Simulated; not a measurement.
**Si₂ (triplet): wave-function methods side by side at distance Si1–Si2 = 2.533 Å, 6-31G**

Aim: climb from Hartree-Fock through coupled cluster and multireference methods for Si₂ (triplet) at one geometry and basis, and see what each rung misses.

Program: an electronic-structure code, Gaussian basis. Level of theory: 6-31G, core rule «outside noble gas», up to 10 orbitals frozen. These are calculated values, not measurements.

To be run: UHF; CCSD(T) on ROHF; CCSD(T) on UHF; BCCD(T) on ROHF; CISD as a restricted active space (open shells left free, so some higher excitations enter); CCSDT(Q) on ROHF; CCSDT(Q) on UHF; CISDTQ; CCSDTQ on ROHF; CCSDTQ on UHF; CASSCF and MRCISD+Q, 4 electrons in 4 orbitals; CASSCF and NEVPT2, 4 electrons in 4 orbitals; CASSCF and MRCISD+Q, 8 electrons in 8 orbitals; CASSCF and NEVPT2, 8 electrons in 8 orbitals; Full CI; Full CI in the symmetry of the determinant.

29 further runs of the same task are left out: 19 that didn't finish, 10 set aside as unsound or not needed. Runs told in other sessions of the task aren't counted.

### Step 1. The geometry

The geometry derives from a PBE0/def2-TZVP stationary point (not a proven minimum). One bond is set to the value named and the two fragments are kept rigid.

2 atoms, charge 0, spin multiplicity 3.

Atoms are counted from 1 here; the program's logs count them from 0.

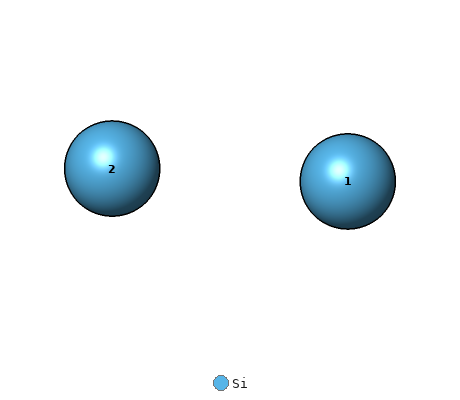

The geometry (silicon blue); atoms are numbered from 1 in the order of the file.

In the tables R marks a restricted open-shell determinant and U an unrestricted one; 'pair' is the active space of 4 electrons in 4 orbitals; 'valence' is the active space of 8 electrons in 8 orbitals; energies count from the table's Hartree-Fock row.

### Step 2. UHF

in.yaml

```yaml
crystal:
  periodic: [false, false, false]
  atoms:
    - {symbol: Si, position_ang: [0.000000, 0.000000, 0.000000]}
    - {symbol: Si, position_ang: [0.000000, 0.000000, 2.533000]}
basis:
  gaussian: {orbitals: 6-31G}
magnetization: {spin_polarized: true, initial_magnetization: 2}
hamiltonian: {xc: hf}
output: {orbitals: {seedname: orbitals}}
```

Started as:

```bash
dft run in.yaml --threads 1 --pin off --events-out ev --progress --plain --max-ram 2393MiB
```

Log:

```text
Functional definition: HF
  name "HF"
  cite "Fock, Z. Phys. 61, 126 (1930) doi:10.1007/BF01340294"
  parent pbe
  exchange = exact_x
  correlation = 0
280 factors; integrals over basis functions are off by at most 2.1e-4 eV
mean field evaluation 1: about -15719.1633 eV, gradient 3.1e0 eV
mean field evaluation 2: about -15719.1654 eV, gradient 3.1e0 eV
mean field evaluation 4: about -15719.3296 eV, gradient 2.1e-1 eV
mean field evaluation 8: about -15719.3304 eV, gradient 6.6e-5 eV
mean field evaluation 16: about -15719.3920 eV, gradient 4.2e-2 eV
mean field evaluation 32: about -15719.3304 eV, gradient 2.8e-6 eV
mean field evaluation 64: about -15719.3795 eV, gradient 2.2e-1 eV
mean field evaluation 96: about -15719.2408 eV, gradient 5.8e-1 eV
mean field evaluation 128: about -15719.3076 eV, gradient 5.6e-1 eV
mean field evaluation 160: about -15718.9957 eV, gradient 3.3e-1 eV
mean field evaluation 192: about -15719.5087 eV, gradient 4.6e-4 eV
mean field evaluation 224: about -15719.3020 eV, gradient 2.5e-1 eV
mean field evaluation 256: about -15717.6003 eV, gradient 3.2e0 eV
mean field evaluation 288: about -15719.3132 eV, gradient 4.2e-1 eV
mean field evaluation 320: about -15719.3183 eV, gradient 8.9e-1 eV
mean field evaluation 352: about -15718.4850 eV, gradient 7.9e-1 eV
mean field evaluation 384: about -15719.3304 eV, gradient 3.1e-5 eV
mean field -15719.50867158 eV, -577.6812886149 hartree, gradient 2.9e-6 eV, S^2 2.792864; 10 other end points of the search recorded, 0 dependent functions left out
reference -15719.50867158 eV, -577.6812886149 hartree; 15, 13 occupied and 11, 13 virtual orbitals, 280 factors
Total energy: -15719.50867158 eV, -577.6812886149 hartree
```

Run time: 0.99 s. Hardware: 1 thread of Arm Neoverse V1, shared host.

From the report: ⟨S²⟩ of the determinant 2.793 (pure triplet: 2.00). The determinant of HF (⟨S²⟩ 2.79) is far from a pure spin state, so its energy mixes those of several spin states; that is harmless only where they are near-degenerate.

### Step 3. CCSD(T) on ROHF

in.yaml

```yaml
crystal:
  periodic: [false, false, false]
  atoms:
    - {symbol: Si, position_ang: [0.000000, 0.000000, 0.000000]}
    - {symbol: Si, position_ang: [0.000000, 0.000000, 2.533000]}
basis:
  gaussian: {orbitals: 6-31G}
magnetization: {spin_polarized: false, initial_magnetization: 2}
correlation: {method: ccsd_t, electrons: outside_noble_gas}
```

Launched as before.

Log, cut to the lines that bear on the results:

```text
Functional definition: HF
  name "HF"
  cite "Fock, Z. Phys. 61, 126 (1930) doi:10.1007/BF01340294"
  parent pbe
[...]
280 factors; integrals over basis functions are off by at most 2.1e-4 eV
[...]
mean field -15719.36297350 eV, -577.6759343093 hartree, gradient 2.0e-6 eV, S^2 2.000000; 20 other end points of the search recorded, 0 dependent functions left out
[...]
determinant -15719.36297350 eV, -577.6759343093 hartree, with singles and doubles -15721.96657331 eV, -577.7716148375 hartree
determinant -15719.30084504 eV, -577.6736511306 hartree, with singles and doubles -15721.96300906 eV, -577.7714838536 hartree
determinant -15718.62468663 eV, -577.6488027670 hartree, with singles and doubles -15721.87616715 eV, -577.7682924723 hartree
determinant -15718.30155570 eV, -577.6369279247 hartree, with singles and doubles -15720.28197395 eV, -577.7097069527 hartree
[...]
determinant -15719.36297350 eV, -577.6759343093 hartree, with singles and doubles -15721.96630972 eV, -577.7716051506 hartree
determinant -15719.30084504 eV, -577.6736511306 hartree, with singles and doubles -15721.96296940 eV, -577.7714823960 hartree
determinant -15718.62468663 eV, -577.6488027670 hartree, with singles and doubles -15721.87697314 eV, -577.7683220919 hartree
unrestricted determinant -15719.50867158 eV, -577.6812886149 hartree, S^2 2.7929
10 core orbitals not correlated: weight in the atoms' cores, before any rotation towards them, 1.000 or more for the frozen orbitals, at most 0.000 for the correlated occupied ones
reference -15719.30084504 eV, -577.6736511306 hartree; 5, 3 occupied and 11, 13 virtual orbitals, 280 factors
second order -2.15304331 eV of doubles, -0.01903267 eV of singles
cycle   1  -2.66212436 eV  change   -7.9e-9 eV  update   9.3e-7
perturbative correction -0.09991417 eV, -0.0036717781 hartree
Total energy: -15722.06288357 eV, -577.7751541744 hartree
```

Run time: 3.4 s. Hardware: 1 thread of Arm Neoverse V1, shared host.

From the report: correlation -2.7620 eV; T1 0.017; largest double amplitude 0.14.

### Step 4. CCSD(T) on UHF

Changes to in.yaml since step 3:

```diff
@@ -7,3 +7,3 @@
   gaussian: {orbitals: 6-31G}
-magnetization: {spin_polarized: false, initial_magnetization: 2}
+magnetization: {spin_polarized: true, initial_magnetization: 2}
 correlation: {method: ccsd_t, electrons: outside_noble_gas}
```

The command is unchanged.

Log, cut to the lines that bear on the results:

```text
Functional definition: HF
  name "HF"
  cite "Fock, Z. Phys. 61, 126 (1930) doi:10.1007/BF01340294"
  parent pbe
[...]
280 factors; integrals over basis functions are off by at most 2.1e-4 eV
[...]
mean field -15719.50867158 eV, -577.6812886149 hartree, gradient 2.8e-6 eV, S^2 2.792864; 41 other end points of the search recorded, 0 dependent functions left out
determinant -15719.50867158 eV, -577.6812886149 hartree, with singles and doubles -15721.82723673 eV, -577.7664943126 hartree
determinant -15719.39234565 eV, -577.6770137158 hartree, with singles and doubles -15721.95788826 eV, -577.7712956677 hartree
determinant -15719.38970070 eV, -577.6769165158 hartree, with singles and doubles -15721.96689446 eV, -577.7716266397 hartree
determinant -15719.33035623 eV, -577.6747356465 hartree, with singles and doubles -15721.96334166 eV, -577.7714960764 hartree
[...]
determinant -15719.39234565 eV, -577.6770137158 hartree, with singles and doubles -15721.96447010 eV, -577.7715375460 hartree
determinant -15719.38970070 eV, -577.6769165158 hartree, with singles and doubles -15721.96655978 eV, -577.7716143402 hartree
determinant -15719.33035623 eV, -577.6747356465 hartree, with singles and doubles -15721.96330403 eV, -577.7714946937 hartree
determinant -15719.28827544 eV, -577.6731892062 hartree, with singles and doubles -15721.92682268 eV, -577.7701540286 hartree
10 core orbitals not correlated: weight in the atoms' cores, before any rotation towards them, 1.000 or more for the frozen orbitals, at most 0.000 for the correlated occupied ones
reference -15719.33035623 eV, -577.6747356465 hartree; 5, 3 occupied and 11, 13 virtual orbitals, 280 factors
second order -2.14208264 eV of doubles, -0.00000000 eV of singles
cycle   1  -2.63294800 eV  change   -2.0e-7 eV  update   7.9e-7
perturbative correction -0.09942159 eV, -0.0036536759 hartree
Total energy: -15722.06272581 eV, -577.7751483768 hartree
```

It took 4.5 s on 1 thread of Arm Neoverse V1, shared host.

From the report: ⟨S²⟩ of the determinant 2.004 (pure triplet: 2.00); correlation -2.7324 eV; T1 0.015; largest double amplitude 0.14.

### Step 5. BCCD(T) on ROHF

in.yaml

```yaml
crystal:
  periodic: [false, false, false]
  atoms:
    - {symbol: Si, position_ang: [0.000000, 0.000000, 0.000000]}
    - {symbol: Si, position_ang: [0.000000, 0.000000, 2.533000]}
basis:
  gaussian: {orbitals: 6-31G}
magnetization: {spin_polarized: false, initial_magnetization: 2}
correlation: {method: bccd_t, electrons: outside_noble_gas}
```

The command is unchanged.

Log, cut to the lines that bear on the results:

```text
Functional definition: HF
  name "HF"
  cite "Fock, Z. Phys. 61, 126 (1930) doi:10.1007/BF01340294"
  parent pbe
[...]
280 factors; integrals over basis functions are off by at most 2.1e-4 eV
[...]
mean field -15719.36297350 eV, -577.6759343093 hartree, gradient 2.0e-6 eV, S^2 2.000000; 20 other end points of the search recorded, 0 dependent functions left out
[...]
determinant -15719.36297350 eV, -577.6759343093 hartree, with singles and doubles -15721.96657331 eV, -577.7716148375 hartree
determinant -15719.30084504 eV, -577.6736511306 hartree, with singles and doubles -15721.96300906 eV, -577.7714838536 hartree
determinant -15718.62468663 eV, -577.6488027670 hartree, with singles and doubles -15721.87616715 eV, -577.7682924723 hartree
determinant -15718.30155570 eV, -577.6369279247 hartree, with singles and doubles -15720.28197395 eV, -577.7097069527 hartree
[...]
determinant -15719.36297350 eV, -577.6759343093 hartree, with singles and doubles -15721.96630972 eV, -577.7716051506 hartree
determinant -15719.30084504 eV, -577.6736511306 hartree, with singles and doubles -15721.96296940 eV, -577.7714823960 hartree
determinant -15718.62468663 eV, -577.6488027670 hartree, with singles and doubles -15721.87697314 eV, -577.7683220919 hartree
unrestricted determinant -15719.50867158 eV, -577.6812886149 hartree, S^2 2.7929
10 core orbitals not correlated: weight in the atoms' cores, before any rotation towards them, 1.000 or more for the frozen orbitals, at most 0.000 for the correlated occupied ones
reference -15719.30084504 eV, -577.6736511306 hartree; 5, 3 occupied and 11, 13 virtual orbitals, 280 factors
second order -2.15304331 eV of doubles, -0.01903267 eV of singles
cycle   1  -2.65644077 eV  change    5.7e-3 eV  update   3.4e-3
[...]
cycle   7  -2.65640007 eV  change   -4.5e-7 eV  update   3.9e-6
perturbative correction -0.10343693 eV, -0.0038012369 hartree
Total energy: -15722.06068204 eV, -577.7750732696 hartree
```

It took 3.5 s on 1 thread of Arm Neoverse V1, shared host.

From the report: correlation -2.7598 eV; largest double amplitude 0.14.

### Step 6. CISD as a restricted active space (open shells left free, so some higher excitations enter)

Changes to in.yaml since step 5:

```diff
@@ -8,2 +8,2 @@
 magnetization: {spin_polarized: false, initial_magnetization: 2}
-correlation: {method: bccd_t, electrons: outside_noble_gas}
+correlation: {active_space: {ras: {orbitals: [3, 2, 11], electrons: 8, max_holes: 2, max_particles: 2}, fixed_orbitals: true}}
```

Same command.

Log:

```text
Functional definition: HF
  name "HF"
  cite "Fock, Z. Phys. 61, 126 (1930) doi:10.1007/BF01340294"
  parent pbe
  exchange = exact_x
  correlation = 0
280 factors; integrals over basis functions are off by at most 2.1e-4 eV
mean field evaluation 1: about -15719.1952 eV, gradient 3.5e0 eV
mean field evaluation 2: about -15719.1970 eV, gradient 3.5e0 eV
mean field evaluation 4: about -15719.3007 eV, gradient 1.8e-1 eV
mean field evaluation 8: about -15719.3008 eV, gradient 7.3e-5 eV
mean field evaluation 16: about -15719.3630 eV, gradient 1.8e-4 eV
mean field evaluation 32: about -15718.6247 eV, gradient 2.5e-6 eV
mean field evaluation 64: about -15718.9565 eV, gradient 2.2e0 eV
mean field evaluation 96: about -15718.6247 eV, gradient 1.8e-4 eV
mean field -15719.36297350 eV, -577.6759343093 hartree, gradient 2.0e-6 eV, S^2 2.000000; 14 other end points of the search recorded, 0 dependent functions left out
reference -15719.36297350 eV, -577.6759343093 hartree; 15, 13 occupied and 11, 13 virtual orbitals, 280 factors
state -15721.76918162 eV, -577.7643608267 hartree
Total energy: -15721.76918162 eV, -577.7643608267 hartree
```

Wall time 1 s (1 thread of Arm Neoverse V1, shared host).

From the report: 2,606 determinants.

### Step 7. CCSDT(Q) on ROHF

Changes to in.yaml since step 6:

```diff
@@ -8,2 +8,2 @@
 magnetization: {spin_polarized: false, initial_magnetization: 2}
-correlation: {active_space: {ras: {orbitals: [3, 2, 11], electrons: 8, max_holes: 2, max_particles: 2}, fixed_orbitals: true}}
+correlation: {method: ccsdt_q, electrons: outside_noble_gas}
```

Same command.

Log, cut to the lines that bear on the results:

```text
Functional definition: HF
  name "HF"
  cite "Fock, Z. Phys. 61, 126 (1930) doi:10.1007/BF01340294"
  parent pbe
[...]
497 factors; integrals over basis functions are off by at most 4.6e-8 eV
[...]
mean field -15719.36306175 eV, -577.6759375524 hartree, gradient 3.0e-6 eV, S^2 2.000000; 20 other end points of the search recorded, 0 dependent functions left out
[...]
determinant -15719.36306175 eV, -577.6759375524 hartree, with singles and doubles -15721.96664653 eV, -577.7716175283 hartree
determinant -15719.30095082 eV, -577.6736550178 hartree, with singles and doubles -15721.96308087 eV, -577.7714864928 hartree
determinant -15718.62482388 eV, -577.6488078110 hartree, with singles and doubles -15721.87625584 eV, -577.7682957318 hartree
determinant -15718.30158928 eV, -577.6369291584 hartree, with singles and doubles -15720.28198814 eV, -577.7097074742 hartree
[...]
determinant -15719.36306175 eV, -577.6759375524 hartree, with singles and doubles -15721.96638235 eV, -577.7716078197 hartree
determinant -15719.30095082 eV, -577.6736550178 hartree, with singles and doubles -15721.96304155 eV, -577.7714850477 hartree
determinant -15718.62482388 eV, -577.6488078110 hartree, with singles and doubles -15721.87706129 eV, -577.7683253313 hartree
[...]
unrestricted determinant -15719.50876782 eV, -577.6812921516 hartree, S^2 2.7929
10 core orbitals not correlated: weight in the atoms' cores, before any rotation towards them, 1.000 or more for the frozen orbitals, at most 0.000 for the correlated occupied ones
reference -15719.30095082 eV, -577.6736550178 hartree; 5, 3 occupied and 11, 13 virtual orbitals, 497 factors
second order -2.15307707 eV of doubles, -0.01903072 eV of singles
cycle   1  -2.49418665 eV  change   -3.2e-1 eV  update   7.9e-2
[...]
cycle  15  -2.78890936 eV  change    7.1e-7 eV  update   5.1e-7
perturbative correction -0.02098809 eV, -0.0007712982 hartree
Total energy: -15722.11084827 eV, -577.7769168445 hartree
```

Wall time 6.5 s (1 thread of Arm Neoverse V1, shared host).

From the report: correlation -2.8099 eV; T1 0.016; largest double amplitude 0.16.

### Step 8. CCSDT(Q) on UHF

Changes to in.yaml since step 7:

```diff
@@ -7,3 +7,3 @@
   gaussian: {orbitals: 6-31G}
-magnetization: {spin_polarized: false, initial_magnetization: 2}
+magnetization: {spin_polarized: true, initial_magnetization: 2}
 correlation: {method: ccsdt_q, electrons: outside_noble_gas}
```

Same command.

Log, cut to the lines that bear on the results:

```text
Functional definition: HF
  name "HF"
  cite "Fock, Z. Phys. 61, 126 (1930) doi:10.1007/BF01340294"
  parent pbe
[...]
497 factors; integrals over basis functions are off by at most 4.6e-8 eV
[...]
mean field -15719.50876782 eV, -577.6812921516 hartree, gradient 2.7e-6 eV, S^2 2.792852; 39 other end points of the search recorded, 0 dependent functions left out
determinant -15719.50876782 eV, -577.6812921516 hartree, with singles and doubles -15721.82733229 eV, -577.7664978245 hartree
determinant -15719.39243305 eV, -577.6770169277 hartree, with singles and doubles -15721.95795961 eV, -577.7712982898 hartree
determinant -15719.38978698 eV, -577.6769196865 hartree, with singles and doubles -15721.96696855 eV, -577.7716293623 hartree
determinant -15719.33045905 eV, -577.6747394253 hartree, with singles and doubles -15721.96341414 eV, -577.7714987400 hartree
[...]
determinant -15719.38978698 eV, -577.6769196865 hartree, with singles and doubles -15721.96663319 eV, -577.7716170379 hartree
determinant -15719.33045905 eV, -577.6747394253 hartree, with singles and doubles -15721.96337614 eV, -577.7714973435 hartree
determinant -15719.28838214 eV, -577.6731931272 hartree, with singles and doubles -15721.92689062 eV, -577.7701565253 hartree
10 core orbitals not correlated: weight in the atoms' cores, before any rotation towards them, 1.000 or more for the frozen orbitals, at most 0.000 for the correlated occupied ones
reference -15719.33045905 eV, -577.6747394253 hartree; 5, 3 occupied and 11, 13 virtual orbitals, 497 factors
second order -2.14211697 eV of doubles, -0.00000000 eV of singles
cycle   1  -2.46238077 eV  change   -3.2e-1 eV  update   7.9e-2
[...]
cycle  15  -2.75941732 eV  change    7.4e-7 eV  update   5.4e-7
perturbative correction -0.02095026 eV, -0.0007699080 hartree
Total energy: -15722.11082664 eV, -577.7769160494 hartree
```

It took 7.5 s on 1 thread of Arm Neoverse V1, shared host.

From the report: ⟨S²⟩ of the determinant 2.004 (pure triplet: 2.00); correlation -2.7804 eV; T1 0.014; largest double amplitude 0.16.

### Step 9. CISDTQ

in.yaml

```yaml
crystal:
  periodic: [false, false, false]
  atoms:
    - {symbol: Si, position_ang: [0.000000, 0.000000, 0.000000]}
    - {symbol: Si, position_ang: [0.000000, 0.000000, 2.533000]}
basis:
  gaussian: {orbitals: 6-31G}
magnetization: {spin_polarized: false, initial_magnetization: 2}
correlation: {active_space: {ras: {orbitals: [3, 2, 11], electrons: 8, max_holes: 4, max_particles: 4}, fixed_orbitals: true}}
```

The command is unchanged.

Log:

```text
Functional definition: HF
  name "HF"
  cite "Fock, Z. Phys. 61, 126 (1930) doi:10.1007/BF01340294"
  parent pbe
  exchange = exact_x
  correlation = 0
280 factors; integrals over basis functions are off by at most 2.1e-4 eV
mean field evaluation 1: about -15719.1952 eV, gradient 3.5e0 eV
mean field evaluation 2: about -15719.1970 eV, gradient 3.5e0 eV
mean field evaluation 4: about -15719.3007 eV, gradient 1.8e-1 eV
mean field evaluation 8: about -15719.3008 eV, gradient 7.3e-5 eV
mean field evaluation 16: about -15719.3630 eV, gradient 1.8e-4 eV
mean field evaluation 32: about -15718.6247 eV, gradient 2.5e-6 eV
mean field evaluation 64: about -15718.9565 eV, gradient 2.2e0 eV
mean field evaluation 96: about -15718.6247 eV, gradient 1.8e-4 eV
mean field -15719.36297350 eV, -577.6759343093 hartree, gradient 2.0e-6 eV, S^2 2.000000; 14 other end points of the search recorded, 0 dependent functions left out
reference -15719.36297350 eV, -577.6759343093 hartree; 15, 13 occupied and 11, 13 virtual orbitals, 280 factors
state -15722.10692070 eV, -577.7767725089 hartree
Total energy: -15722.10692070 eV, -577.7767725089 hartree
```

It took 3.5 s on 1 thread of Arm Neoverse V1, shared host.

From the report: 142,644 determinants.

### Step 10. CCSDTQ on ROHF

Changes to in.yaml since step 9:

```diff
@@ -8,2 +8,2 @@
 magnetization: {spin_polarized: false, initial_magnetization: 2}
-correlation: {active_space: {ras: {orbitals: [3, 2, 11], electrons: 8, max_holes: 4, max_particles: 4}, fixed_orbitals: true}}
+correlation: {method: ccsdtq, electrons: outside_noble_gas}
```

Launched as before.

Log, cut to the lines that bear on the results:

```text
Functional definition: HF
  name "HF"
  cite "Fock, Z. Phys. 61, 126 (1930) doi:10.1007/BF01340294"
  parent pbe
[...]
497 factors; integrals over basis functions are off by at most 4.6e-8 eV
[...]
mean field -15719.36306175 eV, -577.6759375524 hartree, gradient 3.0e-6 eV, S^2 2.000000; 20 other end points of the search recorded, 0 dependent functions left out
[...]
determinant -15719.36306175 eV, -577.6759375524 hartree, with singles and doubles -15721.96664653 eV, -577.7716175283 hartree
determinant -15719.30095082 eV, -577.6736550178 hartree, with singles and doubles -15721.96308087 eV, -577.7714864928 hartree
determinant -15718.62482388 eV, -577.6488078110 hartree, with singles and doubles -15721.87625584 eV, -577.7682957318 hartree
determinant -15718.30158928 eV, -577.6369291584 hartree, with singles and doubles -15720.28198814 eV, -577.7097074742 hartree
[...]
determinant -15719.36306175 eV, -577.6759375524 hartree, with singles and doubles -15721.96638235 eV, -577.7716078197 hartree
determinant -15719.30095082 eV, -577.6736550178 hartree, with singles and doubles -15721.96304155 eV, -577.7714850477 hartree
determinant -15718.62482388 eV, -577.6488078110 hartree, with singles and doubles -15721.87706129 eV, -577.7683253313 hartree
[...]
unrestricted determinant -15719.50876782 eV, -577.6812921516 hartree, S^2 2.7929
10 core orbitals not correlated: weight in the atoms' cores, before any rotation towards them, 1.000 or more for the frozen orbitals, at most 0.000 for the correlated occupied ones
reference -15719.30095082 eV, -577.6736550178 hartree; 5, 3 occupied and 11, 13 virtual orbitals, 497 factors
second order -2.15307707 eV of doubles, -0.01903072 eV of singles
cycle   1  -2.49418665 eV  change   -3.2e-1 eV  update   7.9e-2
[...]
cycle  16  -2.81585638 eV  change    4.5e-7 eV  update   7.9e-7
Total energy: -15722.11680721 eV, -577.7771358313 hartree
```

Run time: 19 s. Hardware: 1 thread of Arm Neoverse V1, shared host.

From the report: correlation -2.8159 eV; T1 0.016; largest double amplitude 0.16.

[end of part 1 of 2]
